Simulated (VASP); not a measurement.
# BiTeI: zone-centre modes as displacements

BiTeI (space group P3m1, No. 156). The arrows show how the atoms move in two of the vibrations at the zone centre; half a period later all arrows turn round. Modes computed with PBEsol in VASP, at the computed lattice constants.

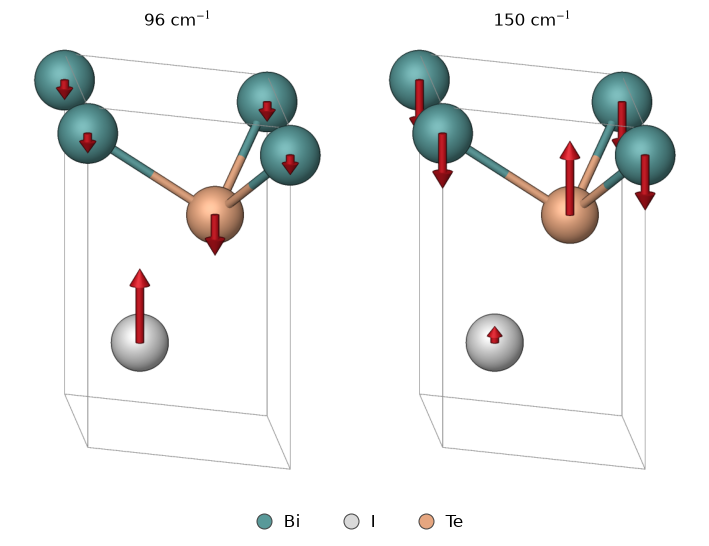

The mode at 96 cm⁻¹: I has 70 % of the kinetic energy. The mode at 150 cm⁻¹: Te has 51 % of the kinetic energy. It absorbs infrared light. The electric field that a polar vibration sets up near the zone centre splits off a longitudinal mode at a higher frequency, which isn't drawn here.

Its layers are held together partly by dispersion forces, which PBEsol leaves out, so spacings and soft modes between them are uncertain.

The run (VASP, DFPT phonons and dielectric response, PBEsol, BiTeI, 3 atoms, k-mesh 8×8×4, cutoff 450 eV) took 13 min on 2 MPI ranks of Intel Xeon Platinum 8488C (Sapphire Rapids), shared host.
